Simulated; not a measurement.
# Be2AlI: a trial structure relaxed

Aim: relax a trial structure of Be2AlI and see where it ends.

Method: DFT PBE, scalar-relativistic, plane waves, PAW.

1 further run of the same task is left out (it didn't finish).

## Step 1: The starting structure

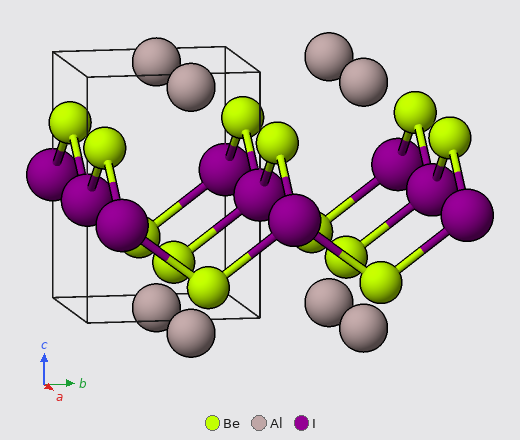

Start, viewed slightly off an axis; beryllium green, aluminium light grey, iodine purple. 2×2×1 cells are drawn. Atoms on the faces are drawn again on the opposite ones.

Coordinates:

```xyz
4
Lattice="3.8174 0.0000 0.0000 0.0000 3.8174 0.0000 0.0000 0.0000 5.3923" Properties=species:S:1:pos:R:3 pbc="T T T"
Be    1.9087    0.0000    4.1147
Be    0.0000    1.9087    1.2776
Al    1.9087    1.9087    0.0000
I     0.0000    0.0000    2.6961
```

A structure generator made this guess: species swapped into a database cell of Zn2SeS (P-4m2, No. 115), with Be on the Zn sites, I on the Se sites and Al on the S sites. Its size is a rough estimate.

## Step 2: Probe: one point on a coarse mesh

input.yaml

```yaml
crystal:
  lattice:
    - [3.81738547, 0.0, 0.0]
    - [0.0, 3.81738547, 0.0]
    - [0.0, 0.0, 5.39229854]
  atoms:
    - { symbol: Be, position: [0.5, 0.0, 0.76306361] }
    - { symbol: Be, position: [0.0, 0.5, 0.23693639] }
    - { symbol: Al, position: [0.5, 0.5, 0.0] }
    - { symbol: I, position: [0.0, 0.0, 0.5] }
basis:
  ecutwfc: 420
kpoints:
  mp_grid: { grid: [4, 4, 4] }
hamiltonian:
  xc: pbe
scf:
  occupations: { method: gaussian, width: 0.1 }
  lower_state_search: "off"
output:
  forces: true
  stress: true
  eigenvalues: true
```

Launch:

```bash
> dft run input.yaml --threads 1 --pin off --max-ram 2048MiB --backend cpu --events-out ev --progress --plain --runs-dir out
```

The program printed, shortened:

```text
Warning: RAYON_NUM_THREADS=1 ignored (pool sized by the plan → 1); use --threads N
[...]
Pseudopotentials: kind: paw
Pseudopotential: Be, paw, valence charge 2, recommended cutoff 420 eV (normal), Be.paw
Pseudopotential: Al, paw, valence charge 3, recommended cutoff 420 eV (normal), Al.paw
Pseudopotential: I, paw, valence charge 17, recommended cutoff 420 eV (normal), I.paw
Functional definition: PBE
[...]
Crystal: 4 atoms, lattice volume = 78.579 Å³
Basis set: ecut = 420 eV, 1523 PW (Γ), exchange–correlation on 54×54×80 points (8 copies of the dense FFT grid, shifted against one another)
Bands: 16, of which v1, the nominal top of the filled ones, is band 12 counted from 1 (11 counted from 0)
Symmetry: 8 space group operations
Space group: P-4m2 (ITA 115), of the structure as read, at distance tolerance 4.3e-5 Å
k-points: 18 of 64 (time reversal used)
[...]
SCF iter   1: F=—  HF=-8232.810656 eV  |F-HF|=—  |Δ(HF+E_count)|=         —  Δρ=3.61e-3  dr2=1.82e-2  ethr=1.77e-3  ⟨swp⟩=6.9  Hψ=1820  notcnv=0
[...]
SCF iter   7: F=-8232.807645 eV  HF=-8232.807645 eV  |F-HF|=1.14e-8  |Δ(HF+E_count)|=   2.94e-8  Δρ=6.57e-6  dr2=6.51e-8  ethr=4.17e-10  ⟨swp⟩=8.0  Hψ=1435  notcnv=0
[...]
SCF converged after 7 iterations
Free energy (F): -8232.807645 eV
[...]
E sigma→0 (E₀):  -8232.799884 eV
Entropy (-TS):   -0.015522 eV (-3.880 meV/atom)
Fermi energy:    6.708749 eV
[...]
--- Forces (eV/Å), atoms counted from 1 ---
  atom   1  Be    -0.00000000     0.00000000     0.02393227
  atom   2  Be     0.00000000     0.00000000    -0.02393227
  atom   3  Al     0.00000000     0.00000000     0.00000000
  atom   4  I     -0.00000000     0.00000000     0.00000000
[...]
--- Stress (GPa, compression-positive) ---
        4.414242       0.000000       0.000000
        0.000000       4.414242       0.000000
        0.000000       0.000000      11.095520
  P = ⅓ Tr σ = 6.6413 GPa (66.413 kbar)
--- Band table (eV; the first three rows and the last of 18) ---
  k-point 0: bands = ["-40.4186", "-40.4174", "-40.4174", "-40.4161", "-40.4006", "-8.8218", "0.3839", "0.7482", "2.3934", "2.3934", "7.8117", "7.9943", "8.5986", "8.6212", "8.6212", "10.2495"]
[...]
```

Run time: 2 s. Hardware: 1 thread of Arm Neoverse V2, shared host; peak memory 0.32 GiB.

The probe gives pressure 6.6 GPa, largest force 0.02 eV/Å, gap on this mesh none (metal). A guess like this is first relaxed loosely on the coarse mesh.

## Step 3: Rough relaxation on the coarse mesh

Edit input.yaml of step 2 so:

```diff
@@ -23 +23,6 @@
   eigenvalues: true
+relax:
+  adjacent_minimum: "off"
+  f_tol: 0.04
+  max_steps: 70
+  cell: { stress_tol: 0.4 }
```

Launch:

```bash
> dft run input.yaml --threads 1 --pin off --max-ram 2048MiB --backend cpu --events-out ev --progress --plain --runs-dir out
```

The program printed:

```text
Warning: RAYON_NUM_THREADS=1 ignored (pool sized by the plan → 1); use --threads N
Engine: dft, aarch64-unknown-linux-gnu
[... 5 set-up lines as earlier in the session ...]
  parameter kappa = 0.804
  parameter beta = 0.06672455060314922
  exchange = pbe_x(kappa = kappa, mu = beta*pi^2/3)
  correlation = pbe_c(beta = beta)
Crystal: 4 atoms, lattice volume = 78.579 Å³
Basis set: ecut = 420 eV, 1523 PW (Γ), exchange–correlation on 54×54×80 points (8 copies of the dense FFT grid, shifted against one another)
Bands: 16, of which v1, the nominal top of the filled ones, is band 12 counted from 1 (11 counted from 0)
[... 2 set-up lines as earlier in the session ...]
k-points: 18 of 64 (time reversal used)
Non-local potential: Be, projectors of the file, l = 0: 2, l = 1: 2, l = 2: 1
Non-local potential: Al, projectors of the file, l = 0: 2, l = 1: 2, l = 2: 1
Non-local potential: I, projectors of the file, l = 0: 2, l = 1: 2, l = 2: 2, l = 3: 2
PAW form: soft (Blöchl's): semilocal exchange-correlation on the pseudo side does not see the compensation charge
PAW one-centre angular grid: Be, 110 points (default); XC on 64 Gauss nodes
PAW one-centre angular grid: Al, 110 points (default); XC on 64 Gauss nodes
PAW one-centre angular grid: I, 590 points (default); XC on 64 Gauss nodes
Initial density: superposition of atomic densities (neutral atoms: chi_scale 0, normalization atom), corrected by the library's trained network
Initial wavefunctions: pseudopotential atomic-orbital guess
Functional: x = pbe(κ = 0.804, μ = 0.2195149727645171), c = pbe(β = 0.06672455060314922)
SCF iter   1: F=—  HF=-8232.810656 eV  |F-HF|=—  |Δ(HF+E_count)|=         —  Δρ=3.61e-3  dr2=1.82e-2  ethr=1.77e-3  ⟨swp⟩=6.9  Hψ=1820  notcnv=0
preconditioner: auto → Kerker (q_TF=auto, 2.239 Å⁻¹)  [metal: Δε(μ)=0.078 eV  Ē_g=8.447 eV  σ=0.100 eV  W_gap=0.42  n_scr=14 (ndim 8)  ℏωp=15.7 eV  f_vac=0.000  D(μ)=3.09/eV (n_scr^D=28)]
SCF iter   2: F=—  HF=-8232.808879 eV  |F-HF|=—  |Δ(HF+E_count)|=   1.78e-3  Δρ=2.31e-3  dr2=8.06e-3  ethr=7.59e-5  ⟨swp⟩=1.6  Hψ=447  notcnv=0  defer=1
SCF iter   3: F=—  HF=-8232.807769 eV  |F-HF|=—  |Δ(HF+E_count)|=   1.11e-3  Δρ=6.82e-4  dr2=6.97e-4  ethr=3.36e-5  ⟨swp⟩=2.8  Hψ=408  notcnv=0  defer=1
SCF iter   4: F=—  HF=-8232.807606 eV  |F-HF|=—  |Δ(HF+E_count)|=   1.63e-4  Δρ=3.07e-4  dr2=1.19e-4  ethr=2.91e-6  ⟨swp⟩=2.4  Hψ=507  notcnv=0  defer=1
SCF iter   5: F=—  HF=-8232.807633 eV  |F-HF|=—  |Δ(HF+E_count)|=   2.75e-5  Δρ=9.48e-5  dr2=9.79e-6  ethr=4.96e-7  ⟨swp⟩=2.9  Hψ=522  notcnv=0  defer=1
SCF iter   6: F=—  HF=-8232.807645 eV  |F-HF|=—  |Δ(HF+E_count)|=   1.19e-5  Δρ=2.33e-5  dr2=6.87e-7  ethr=4.08e-8  ⟨swp⟩=2.1  Hψ=395  notcnv=0  defer=1
SCF iter   7: F=-8232.807645 eV  HF=-8232.807645 eV  |F-HF|=1.14e-8  |Δ(HF+E_count)|=   2.91e-8  Δρ=6.57e-6  dr2=6.50e-8  ethr=4.17e-10  ⟨swp⟩=8.0  Hψ=1435  notcnv=0
SCF 1 converged in 7 iterations: F = -8232.807645 eV  dr2 = 6.50e-8
relax step   1: F+E_penalty+E_count = -8232.80764518 eV  Δ(F+E_penalty+E_count) = +0.000e0 eV  max|allowed force component| = 2.393e-2 eV/Å  Δτ_max = 0.0000 Å  P = +6.641 GPa  Ω = 78.579 Å³  (7 SCF iters, dr2 threshold 1.00e-7 eV, accepted)
Crystal: 4 atoms, lattice volume = 83.961 Å³
Basis set: ecut = 420 eV, 1643 PW (Γ), exchange–correlation on 54×54×80 points (8 copies of the dense FFT grid, shifted against one another)
Initial density: handed on by an earlier stage of this run
Initial wavefunctions: those handed on with the density
iter 1 solved again at ethr=4.20e-4 eV; its pass at ethr=3.10e-3 eV (dr2=1.01e-1 eV) is discarded
SCF iter   1: F=—  HF=-8233.072738 eV  |F-HF|=—  |Δ(HF+E_count)|=         —  Δρ=6.11e-3  dr2=1.04e-1  ethr=4.20e-4  ⟨swp⟩=1.1  Hψ=2021  notcnv=0
preconditioner: auto → Kerker (q_TF=auto, 2.214 Å⁻¹)  [metal: Δε(μ)=0.056 eV  Ē_g=6.670 eV  σ=0.100 eV  W_gap=0.29  n_scr=14 (ndim 8)  ℏωp=14.0 eV  f_vac=0.000  D(μ)=2.75/eV (n_scr^D=20)]
SCF iter   2: F=—  HF=-8233.052518 eV  |F-HF|=—  |Δ(HF+E_count)|=   2.02e-2  Δρ=3.67e-3  dr2=4.24e-2  ethr=4.20e-4  ⟨swp⟩=2.1  Hψ=333  notcnv=0
SCF iter   3: F=—  HF=-8233.040891 eV  |F-HF|=—  |Δ(HF+E_count)|=   1.16e-2  Δρ=9.41e-4  dr2=1.36e-3  ethr=1.77e-4  ⟨swp⟩=2.1  Hψ=442  notcnv=0
SCF iter   4: F=—  HF=-8233.040912 eV  |F-HF|=—  |Δ(HF+E_count)|=   2.13e-5  Δρ=3.34e-4  dr2=1.90e-4  ethr=5.65e-6  ⟨swp⟩=2.0  Hψ=496  notcnv=0
SCF iter   5: F=—  HF=-8233.040895 eV  |F-HF|=—  |Δ(HF+E_count)|=   1.72e-5  Δρ=8.95e-5  dr2=1.07e-5  ethr=7.91e-7  ⟨swp⟩=2.8  Hψ=509  notcnv=0
SCF iter   6: F=—  HF=-8233.040899 eV  |F-HF|=—  |Δ(HF+E_count)|=   4.19e-6  Δρ=2.78e-5  dr2=1.45e-6  ethr=4.45e-8  ⟨swp⟩=2.1  Hψ=422  notcnv=0
SCF iter   7: F=-8233.040899 eV  HF=-8233.040899 eV  |F-HF|=1.07e-8  |Δ(HF+E_count)|=   6.03e-7  Δρ=8.72e-6  dr2=1.77e-7  ethr=1.67e-9  ⟨swp⟩=7.2  Hψ=1427  notcnv=0
SCF 2 converged in 7 iterations: F = -8233.040899 eV  dr2 = 1.77e-7
relax step   2: F+E_penalty+E_count = -8233.04089942 eV  Δ(F+E_penalty+E_count) = -2.333e-1 eV  max|allowed force component| = 1.075e-1 eV/Å  Δτ_max = 0.0084 Å  P = +2.953 GPa  Ω = 83.961 Å³  energy of the carried Pulay correction = -9.728e-4 eV  (7 SCF iters, dr2 threshold 4.00e-7 eV, accepted)
Crystal: 4 atoms, lattice volume = 87.371 Å³
Basis set: ecut = 420 eV, 1739 PW (Γ), exchange–correlation on 54×54×80 points (8 copies of the dense FFT grid, shifted against one another)
iter 1 solved again at ethr=2.04e-4 eV; its pass at ethr=3.10e-3 eV (dr2=4.89e-2 eV) is discarded
SCF iter   1: F=—  HF=-8233.176509 eV  |F-HF|=—  |Δ(HF+E_count)|=         —  Δρ=3.90e-3  dr2=4.98e-2  ethr=2.04e-4  ⟨swp⟩=1.3  Hψ=2128  notcnv=0
preconditioner: auto → Kerker (q_TF=auto, 2.200 Å⁻¹)  [metal: Δε(μ)=0.019 eV  Ē_g=6.536 eV  σ=0.100 eV  W_gap=0.11  n_scr=16 (ndim 8)  ℏωp=13.8 eV  f_vac=0.000  D(μ)=3.67/eV (n_scr^D=36)]
SCF iter   2: F=—  HF=-8233.168236 eV  |F-HF|=—  |Δ(HF+E_count)|=   8.27e-3  Δρ=2.44e-3  dr2=2.22e-2  ethr=2.04e-4  ⟨swp⟩=1.1  Hψ=289  notcnv=0
SCF iter   3: F=—  HF=-8233.162400 eV  |F-HF|=—  |Δ(HF+E_count)|=   5.84e-3  Δρ=5.99e-4  dr2=6.32e-4  ethr=9.26e-5  ⟨swp⟩=2.0  Hψ=376  notcnv=0
SCF iter   4: F=—  HF=-8233.162408 eV  |F-HF|=—  |Δ(HF+E_count)|=   7.84e-6  Δρ=2.24e-4  dr2=8.48e-5  ethr=2.64e-6  ⟨swp⟩=2.0  Hψ=389  notcnv=0
SCF iter   5: F=—  HF=-8233.162260 eV  |F-HF|=—  |Δ(HF+E_count)|=   1.48e-4  Δρ=5.90e-5  dr2=7.34e-6  ethr=3.53e-7  ⟨swp⟩=2.0  Hψ=502  notcnv=0
SCF iter   6: F=—  HF=-8233.162262 eV  |F-HF|=—  |Δ(HF+E_count)|=   2.01e-6  Δρ=2.24e-5  dr2=9.90e-7  ethr=3.06e-8  ⟨swp⟩=2.0  Hψ=412  notcnv=0
SCF iter   7: F=-8233.162262 eV  HF=-8233.162262 eV  |F-HF|=1.19e-8  |Δ(HF+E_count)|=   4.35e-7  Δρ=6.20e-6  dr2=9.34e-8  ethr=1.67e-9  ⟨swp⟩=6.6  Hψ=1405  notcnv=0
SCF 3 converged in 7 iterations: F = -8233.162262 eV  dr2 = 9.34e-8
relax step   3: F+E_penalty+E_count = -8233.16226233 eV  Δ(F+E_penalty+E_count) = -1.214e-1 eV  max|allowed force component| = 2.110e-2 eV/Å  Δτ_max = 0.0200 Å  P = +0.769 GPa  Ω = 87.371 Å³  energy of the carried Pulay correction = -1.574e-3 eV  (7 SCF iters, dr2 threshold 4.00e-7 eV, accepted)
[... from here on, the SCF cycles and remarks between the steps are left out ...]
relax step   4: F+E_penalty+E_count = -8233.24523178 eV  Δ(F+E_penalty+E_count) = -8.297e-2 eV  max|allowed force component| = 8.088e-2 eV/Å  Δτ_max = 0.0085 Å  P = +0.070 GPa  Ω = 88.050 Å³  energy of the carried Pulay correction = -1.724e-3 eV  (6 SCF iters, dr2 threshold 4.00e-7 eV, accepted)
relax step   5: F+E_penalty+E_count = -8233.32781012 eV  Δ(F+E_penalty+E_count) = -8.258e-2 eV  max|allowed force component| = 4.854e-2 eV/Å  Δτ_max = 0.0236 Å  P = -0.293 GPa  Ω = 87.291 Å³  energy of the carried Pulay correction = -1.643e-3 eV  (6 SCF iters, dr2 threshold 4.00e-7 eV, accepted)
relax step   6: F+E_penalty+E_count = -8233.34143865 eV  Δ(F+E_penalty+E_count) = -1.363e-2 eV  max|allowed force component| = 2.653e-2 eV/Å  Δτ_max = 0.0022 Å  P = -0.316 GPa  Ω = 85.096 Å³  energy of the carried Pulay correction = -1.325e-3 eV  (6 SCF iters, dr2 threshold 4.00e-7 eV, accepted)
relax step   7: F+E_penalty+E_count = -8233.34734066 eV  Δ(F+E_penalty+E_count) = -5.902e-3 eV  max|allowed force component| = 7.244e-2 eV/Å  Δτ_max = 0.0065 Å  P = +0.627 GPa  Ω = 84.530 Å³  energy of the carried Pulay correction = -1.207e-3 eV  (6 SCF iters, dr2 threshold 4.00e-7 eV, accepted)
relax step   8: F+E_penalty+E_count = -8233.34952594 eV  Δ(F+E_penalty+E_count) = -2.185e-3 eV  max|allowed force component| = 2.598e-2 eV/Å  Δτ_max = 0.0019 Å  P = -0.152 GPa  Ω = 85.788 Å³  energy of the carried Pulay correction = -1.422e-3 eV  (6 SCF iters, dr2 threshold 4.00e-7 eV, accepted)
relax step   9: F+E_penalty+E_count = -8233.37677887 eV  Δ(F+E_penalty+E_count) = -2.725e-2 eV  max|allowed force component| = 2.411e-2 eV/Å  Δτ_max = 0.0000 Å  P = +0.257 GPa  Ω = 85.788 Å³  stress off target by 9.91e-1 GPa  SCF on the basis re-selected at this cell (its energy is not comparable with the rows above)  (6 SCF iters)
relax step  10: F+E_penalty+E_count = -8233.38019419 eV  Δ(F+E_penalty+E_count) = -3.415e-3 eV  max|allowed force component| = 2.317e-3 eV/Å  Δτ_max = 0.0016 Å  P = +0.071 GPa  Ω = 85.788 Å³  energy of the carried Pulay correction = -7.144e-6 eV  (5 SCF iters, dr2 threshold 4.00e-7 eV, accepted)
Basis set: ecut = 420 eV, 1651 PW (Γ), exchange–correlation on 48×48×90 points (8 copies of the dense FFT grid, shifted against one another)
iter 1 solved again at ethr=3.33e-7 eV; its pass at ethr=3.10e-3 eV (dr2=8.00e-5 eV) is discarded
SCF iter   1: F=—  HF=-8233.379716 eV  |F-HF|=—  |Δ(HF+E_count)|=         —  Δρ=1.36e-4  dr2=3.75e-7  ethr=3.33e-7  ⟨swp⟩=3.6  Hψ=2667  notcnv=0
preconditioner: auto → none  [insulator: Δε(μ)=0.180 eV  Ē_g=6.518 eV  σ=0.100 eV  W_gap=0.55  n_scr=16 (ndim 8)  ℏωp=13.9 eV  f_vac=0.000  D(μ)=1.88/eV (n_scr^D=16)  ε∞_Penn≈5.5]
SCF iter   2: F=—  HF=-8233.380133 eV  |F-HF|=—  |Δ(HF+E_count)|=   4.18e-4  Δρ=6.81e-5  dr2=1.02e-7  ethr=1.56e-9  ⟨swp⟩=2.2  Hψ=416  notcnv=0
SCF iter   3: F=—  HF=-8233.380193 eV  |F-HF|=—  |Δ(HF+E_count)|=   5.94e-5  Δρ=6.68e-6  dr2=8.82e-8  ethr=4.23e-10  ⟨swp⟩=2.0  Hψ=390  notcnv=0
SCF iter   4: F=-8233.380193 eV  HF=-8233.380193 eV  |F-HF|=8.31e-9  |Δ(HF+E_count)|=   3.51e-7  Δρ=9.50e-7  dr2=3.24e-10  ethr=1.07e-11  ⟨swp⟩=5.0  Hψ=1484  notcnv=0
SCF 11 converged in 4 iterations: F = -8233.380193 eV  dr2 = 3.24e-10
relax step  11: F+E_penalty+E_count = -8233.38019314 eV  Δ(F+E_penalty+E_count) = +1.046e-6 eV  max|allowed force component| = 2.317e-3 eV/Å  Δτ_max = 0.0000 Å  P = +0.071 GPa  Ω = 85.788 Å³  stress off target by 2.44e-1 GPa  SCF on the basis re-selected at this cell (its energy is not comparable with the rows above)  (4 SCF iters)
basis re-selected at this cell: Δ(F+E_penalty+E_count) = +1.046e-6 eV, ΔP = +0.001 GPa vs the last step (what re-selecting the basis moved, of the pressure what is left beyond the Pulay correction that the steps carried, after the strain that the cell walked since its last selection, with what the two solves' SCF thresholds leave and, on support functions, any second-order correction that the steps lacked; it is no measure of the basis error at this ecutwfc). The dense FFT grid was sized anew with the basis: this SCF ran on 24×24×45 points, the steps before it on 25×25×45, so part of this shift can come from that change (see relax.cell in the input reference). This SCF's stress stands 2.44e-1 GPa from its target on what of the cell is left free (relax.cell.stress_tol is 4.00e-1 GPa) and its largest allowed force component is 2.32e-3 eV/Å (relax.f_tol is 4.00e-2 eV/Å): within both
SCF converged after 4 iterations
Free energy (F): -8233.380193 eV
Harris-Foulkes:  -8233.380193 eV  (|F-HF|=8.31e-9)
Internal energy: -8233.370807 eV  (E = F + TS)
E sigma→0 (E₀):  -8233.375500 eV
Entropy (-TS):   -0.009386 eV (-2.347 meV/atom)
Fermi energy:    6.110859 eV
--- Per-component energies (eV) ---
  E_band       = -401.232064
  E_kinetic    = 244.028031
  E_local      = -2609.602445  (includes V_loc(G=0)·N_el)
  E_nonlocal   = -69.623168
  E_hartree    = 1325.469047
  E_xc         = -202.388785
  E_vxc        = -192.805827  (∫ρ·V_xc dr)
  E_paw        = -5403.370432  (= ΣΔE_a)
  E_vpaw       = -424.166671  (= ΣTr[D̂ρ^β])
  E_aug_tail   = -0.000018  (compensation charges beyond the density's cutoff)
  E_ewald      = -1517.883038
  E_smearing   = -0.009386  (= −TS)
  E_closure    = -0.000000  (closes the sum)
  Σ components = -8233.380193   (vs F -8233.380193, Δ=0.00e0)
--- Forces (eV/Å), atoms counted from 1 ---
  atom   1  Be     0.00000000    -0.00000000     0.00231670
  atom   2  Be     0.00000000    -0.00000000    -0.00231670
  atom   3  Al    -0.00000000     0.00000000    -0.00000000
  atom   4  I     -0.00000000     0.00000000     0.00000000
  max |Σ_I F_I| component: 3.60e-17 eV/Å
--- Stress (GPa, compression-positive) ---
       -0.014981      -0.000000       0.000000
       -0.000000      -0.014981       0.000000
        0.000000       0.000000       0.243595
  P = ⅓ Tr σ = 0.0712 GPa (0.712 kbar)
--- Band table (eV; the first three rows and the last of 18) ---
  k-point 0: bands = ["-40.9270", "-40.9157", "-40.9157", "-40.8922", "-40.8785", "-9.5135", "-0.9131", "-0.3916", "2.7874", "2.7874", "5.5069", "7.8032", "8.6823", "8.8322", "8.8322", "9.6197"]
  k-point 1: bands = ["-40.9270", "-40.9157", "-40.9157", "-40.8922", "-40.8785", "-9.5108", "-1.4687", "0.5374", "2.7989", "2.7989", "4.5304", "8.2871", "8.2871", "8.2970", "8.6862", "10.5409"]
  k-point 2: bands = ["-40.9270", "-40.9157", "-40.9157", "-40.8922", "-40.8785", "-9.5081", "-1.7303", "1.4004", "2.8105", "2.8105", "3.5197", "8.0002", "8.0002", "8.6349", "8.6560", "11.1439"]
  k-point 17: bands = ["-40.9235", "-40.9172", "-40.9172", "-40.8817", "-40.8815", "-8.0932", "-0.4532", "-0.4532", "0.8711", "3.0409", "4.4097", "4.4097", "4.5904", "8.8695", "9.0732", "9.2096"]
--- Relaxed structure (9 steps of the walk, 9 accepted, 2 SCFs on fresh bases) ---
  F+E_penalty+E_count = -8233.38019314 eV   max|allowed force component| = 2.317e-3 eV/Å   (the final SCF, on the basis selected at the relaxed cell)
  cell:  # Å, volume = 85.7876 Å³
    - [3.5884313244135875, -1.029885867317243e-33, -6.9731855599605e-33]
    - [3.4329528910574765e-34, 3.5884313244135875, 0.0]
    - [-9.850065865662784e-33, 0.0, 6.662160212218684]
  atoms:
    - { symbol: Be, position: [0.5, -2.1382117680737565e-50, 0.7558910312993907] }
    - { symbol: Be, position: [-2.175722873794549e-33, 0.5, 0.24410896870060955] }
    - { symbol: Al, position: [0.5, 0.5, 0.0] }
    - { symbol: I, position: [-1.4946270176501684e-33, 6.588873714519077e-83, 0.5] }
```

Wall time 26 s (1 thread of Arm Neoverse V2, shared host); peak memory 0.34 GiB.

Step by step:

| step | energy from step 1 (eV/cell) | largest force component (eV/Å) | pressure (GPa) | volume (Å³) |
| --- | --- | --- | --- | --- |
| 1 | 0.0000 | 0.0239 | 6.64 | 78.58 |
| 2 | -0.2333 | 0.1075 | 2.95 | 83.96 |
| 3 | -0.3546 | 0.0211 | 0.77 | 87.37 |
| 4 | -0.4376 | 0.0809 | 0.07 | 88.05 |
| 5 | -0.5202 | 0.0485 | -0.29 | 87.29 |
| 6 | -0.5338 | 0.0265 | -0.32 | 85.10 |
| 7 | -0.5397 | 0.0724 | 0.63 | 84.53 |
| 8 | -0.5419 | 0.0260 | -0.15 | 85.79 |
| 9 | -0.5691 | 0.0241 | 0.26 | 85.79 |
| 10 | -0.5725 | 0.0023 | 0.07 | 85.79 |
| 11 | -0.5725 | 0.0023 | 0.07 | 85.79 |

Step 1 is the start. Steps 9, 11 each repeat the geometry before them on a plane-wave basis chosen anew, so the energy can jump there without any move.

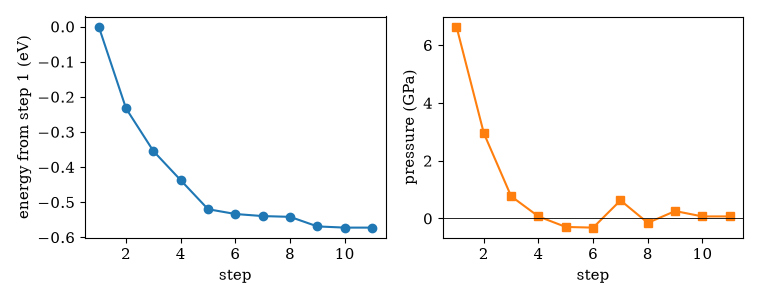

Energy and pressure along the relaxation.

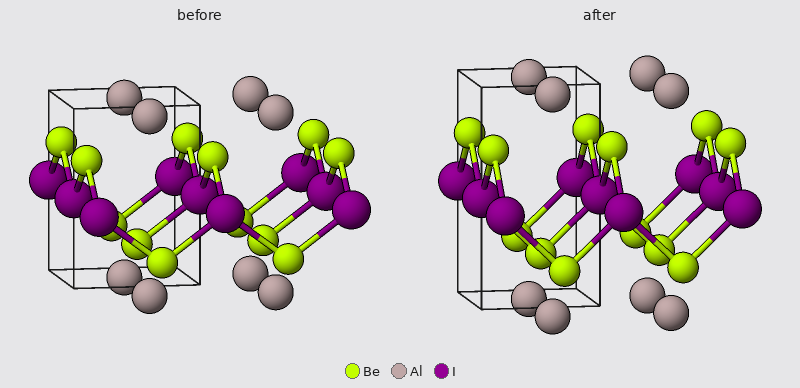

Before and after, at one scale.

|  | before | after | change |
| --- | --- | --- | --- |
| a (Å) | 3.817 | 3.588 | -6.0 % |
| b (Å) | 3.817 | 3.588 | -6.0 % |
| c (Å) | 5.392 | 6.662 | +23.5 % |
| volume (Å³/atom) | 19.64 | 21.45 | +9.2 % |
| shortest distance (Å) | 2.297 | 2.422 | +5.4 % |
| space group (0.01 Å) | P-4m2 | P-4m2 | same |

Forces and stress were held to the start's 8 operations: a distortion of lower symmetry was not tested.

[end of part 1 of 2]
